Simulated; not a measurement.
**Energy of WB along an even scaling of the cell**

System: WB (Cmcm, 4 atoms in the cell).
Method: Kohn-Sham DFT of a periodic cell, PBEsol, all-electron LAPW, scalar-relativistic, no spin polarisation.

The 7 runs differ only in the geometry, by an even scaling of the cell at fixed fractional positions. The structure derives from a Materials Project entry.

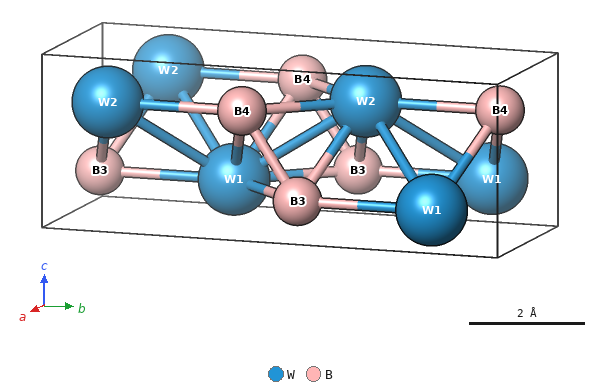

Figure 1. The structure of run 4 (ball-and-stick view of the cell 2 times as large as that of the calculation, set on its symmetry axes, seen slightly off an axis; atoms are numbered from 1 in the order of the input). An atom can appear more than once, as a periodic image.

**Input of run 4**
```yaml
crystal:
  lattice:
    - [1.58090606, -4.24111568, 0.0]
    - [1.58090606, 4.24111568, 0.0]
    - [0.0, 0.0, 3.0951265]
  atoms:
    - { symbol: W, position: [0.14461477, 0.85538523, 0.25] }
    - { symbol: W, position: [0.85538523, 0.14461477, 0.75] }
    - { symbol: B, position: [0.43897816, 0.56102184, 0.25] }
    - { symbol: B, position: [0.56102184, 0.43897816, 0.75] }
kpoints:
  mp_grid: { grid: [9, 9, 9] }
scf:
  occupations: { method: fermi_dirac, width: 0.05 }
hamiltonian:
  xc: pbesol
  pseudopotentials: { kind: all_electron, lapw: { basis_error: 0.001 } }
output:
  forces: true
  stress: true
  eigenvalues: true
```

Command:
```bash
dft run input.yaml --threads 2 --pin off --max-ram 8192MiB --backend cpu --events-out ev --progress --plain --runs-dir out
```

Run 2 differs from it as follows:
```diff
-    - [1.58090606, -4.24111568, 0.0]
-    - [1.58090606, 4.24111568, 0.0]
-    - [0.0, 0.0, 3.0951265]
+    - [1.5595398454, -4.1837962795, 0.0]
+    - [1.5595398454, 4.1837962795, 0.0]
+    - [0.0, 0.0, 3.0532953384]
```

**Results, with one run withheld**

| run | volume per atom (Å³) | free energy per atom, from the lowest run given (meV) | pressure (GPa) |
| --- | --- | --- | --- |
| 1 | 9.754 | 29.93 | 20.33 |
| 2 | 9.961 | ? | ? |
| 3 | 10.169 | 0.00 | 3.37 |
| 4 | 10.376 | 0.42 | −3.88 |
| 5 | 10.584 | 9.75 | −10.41 |
| 6 | 10.791 | 27.12 | −16.30 |
| 7 | 10.999 | 51.73 | −21.61 |

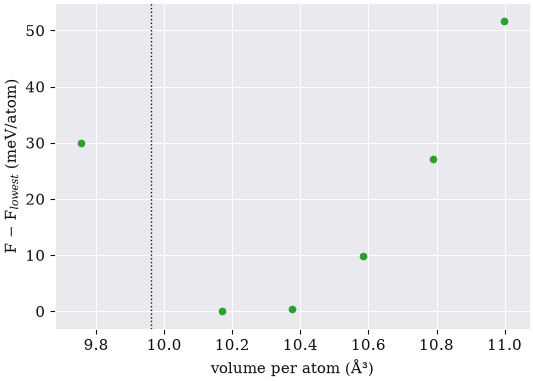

Figure 2. Free energy per atom of the runs given; the dotted line marks run 2.

What should run 2 give?

A cubic polynomial in V^(−2/3) (the Birch–Murnaghan form), fitted to the 6 runs given, misses them by at most 0.03 meV per atom. With x = V^(−2/3) − 0.20945 Å⁻², it reads F = 2.1049 − 2666.7 x + 5.769e+05 x² + 2.8573e+05 x³ (meV per atom). At run 2 it gives 9.50 meV per atom, and the run itself gives 9.48. The slope of the fit gives a pressure −dF/dV of 11.43 GPa there, and the run prints 11.41 GPa. The fit has its minimum at 10.262 Å³ per atom, where V d²F/dV² gives 360 GPa. Cell shape and fractional positions are held, so this is the stiffness under even scaling; the relaxed bulk modulus wasn't computed.

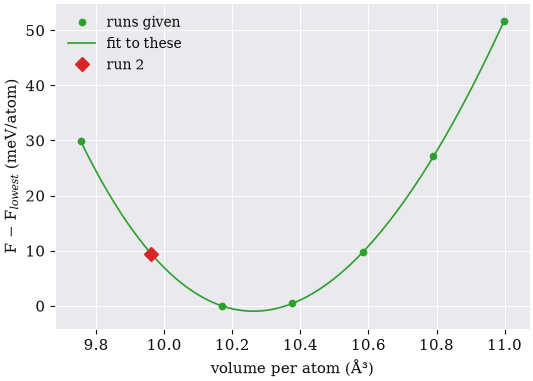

Figure 3. The fit and the withheld run.

**Output, shortened to warnings, some set-up lines, iterations and results (run 2)**
```
Basis set: ecut = 283.07792511669874 eV, 431 PW (Γ), FFT grids on a1+a2, a2, a3, exchange–correlation at level 2
Symmetry: 8 space group operations
k-points: 125 of 729
Initial density: superposition of atomic densities (chi_scale 0.1, normalization cell, long waves kept (reshape's long-wave potential 0.00 eV rms))
[...]
SCF iter   1: F=—  HF=-879497.234140 eV  |F-HF|=—  |Δ(HF+E_count)|=         —  Δρ=7.39e-2  dr2=4.03e0  ethr=4.11e-3  ⟨swp⟩=2.0  Hψ=45641  notcnv=0
SCF iter   2: F=—  HF=-879495.670358 eV  |F-HF|=—  |Δ(HF+E_count)|=    1.56e0  Δρ=2.50e-2  dr2=5.16e-1  ethr=4.11e-3  ⟨swp⟩=3.0  Hψ=21127  notcnv=0
SCF iter   3: F=—  HF=-879495.561867 eV  |F-HF|=—  |Δ(HF+E_count)|=   1.08e-1  Δρ=1.78e-2  dr2=2.70e-1  ethr=5.27e-4  ⟨swp⟩=2.0  Hψ=22361  notcnv=0
SCF iter   4: F=—  HF=-879495.509397 eV  |F-HF|=—  |Δ(HF+E_count)|=         —  Δρ=8.74e-3  dr2=6.72e-2  ethr=2.75e-4  ⟨swp⟩=2.0  Hψ=21688  notcnv=0
SCF iter   5: F=—  HF=-879495.494566 eV  |F-HF|=—  |Δ(HF+E_count)|=   1.48e-2  Δρ=1.86e-3  dr2=1.26e-3  ethr=1.28e-6  ⟨swp⟩=2.0  Hψ=37626  notcnv=0
SCF iter   6: F=—  HF=-879495.494463 eV  |F-HF|=—  |Δ(HF+E_count)|=   1.03e-4  Δρ=6.35e-4  dr2=1.99e-4  ethr=1.28e-6  ⟨swp⟩=2.0  Hψ=21315  notcnv=0
SCF iter   7: F=—  HF=-879495.494436 eV  |F-HF|=—  |Δ(HF+E_count)|=   2.69e-5  Δρ=1.16e-4  dr2=5.28e-6  ethr=2.03e-7  ⟨swp⟩=2.0  Hψ=21318  notcnv=0
SCF iter   8: F=—  HF=-879495.494436 eV  |F-HF|=—  |Δ(HF+E_count)|=   1.14e-7  Δρ=3.30e-5  dr2=8.30e-7  ethr=5.38e-9  ⟨swp⟩=2.0  Hψ=21317  notcnv=0
SCF iter   9: F=—  HF=-879495.494435 eV  |F-HF|=—  |Δ(HF+E_count)|=   4.19e-7  Δρ=1.46e-5  dr2=1.00e-7  ethr=8.47e-10  ⟨swp⟩=2.0  Hψ=21322  notcnv=0
SCF iter  10: F=-879495.494435 eV  HF=-879495.494435 eV  |F-HF|=5.24e-9  |Δ(HF+E_count)|=   7.22e-9  Δρ=3.99e-6  dr2=8.68e-9  ethr=1.02e-10  ⟨swp⟩=3.0  Hψ=21977  notcnv=0
SCF 1 converged in 10 iterations: F = -879495.494435 eV  dr2 = 8.68e-9
SCF converged after 10 iterations
Free energy (F): -879495.494435 eV
Harris-Foulkes:  -879495.494435 eV  (|F-HF|=5.24e-9)
Internal energy: -879495.483217 eV  (E = F + TS)
E sigma→0 (E₀):  -879495.488826 eV
Entropy (-TS):   -0.011218 eV (-2.805 meV/atom)
Fermi energy:    27.945821 eV
--- Per-component energies (eV) ---
  E_band       = -9307.506787
  E_kinetic    = 984740.749929
  E_xc         = -17628.771479
  E_electrostatic = -1846607.461667  (all electrons and nuclei)
  E_smearing   = -0.011218  (= −TS)
  E_closure    = 0.000000  (closes the sum)
  E_atoms      = -879455.134745  (free atoms, spherical and without spin; not in F)
  Σ components = -879495.494435   (vs F -879495.494435, Δ=0.00e0)
  Basis errors (estimates in eV, not in F): energy 3.1e-4 per atom: plane waves 2.8e-4 (1.4e-4 summed), levels above the bands 1.5e-83, relativity 2.9e-8, radial functions 3.0e-5, core shells 2.1e-8; eigenvalues (radial functions only) 3.0e-6; not estimated: angular momenta, meshes, grids; target …
--- Forces (eV/Å), atoms counted from 1 ---
  atom   1  W      0.00000000    -0.14019782     0.00000000
  atom   2  W      0.00000000     0.14019782     0.00000000
  atom   3  B      0.00000000     0.07412953     0.00000000
  atom   4  B      0.00000000    -0.07412953     0.00000000
  max |Σ_I F_I| component: 0.00e0 eV/Å
--- Stress (GPa, compression-positive) ---
       11.207244       0.000000       0.000000
        0.000000      11.781948       0.000000
        0.000000       0.000000      11.240854
  P = ⅓ Tr σ = 11.4100 GPa (114.100 kbar)
```

Notes: Spin–orbit coupling is left out, which matters for W.

Cost: 7 timed runs behind this (PBEsol single point; inputs of 4 atoms) took 44 to 50 s of wall time each (median 46 s), on 2 threads of Arm Neoverse V2. The hosts were shared with other jobs. The program was a development build.
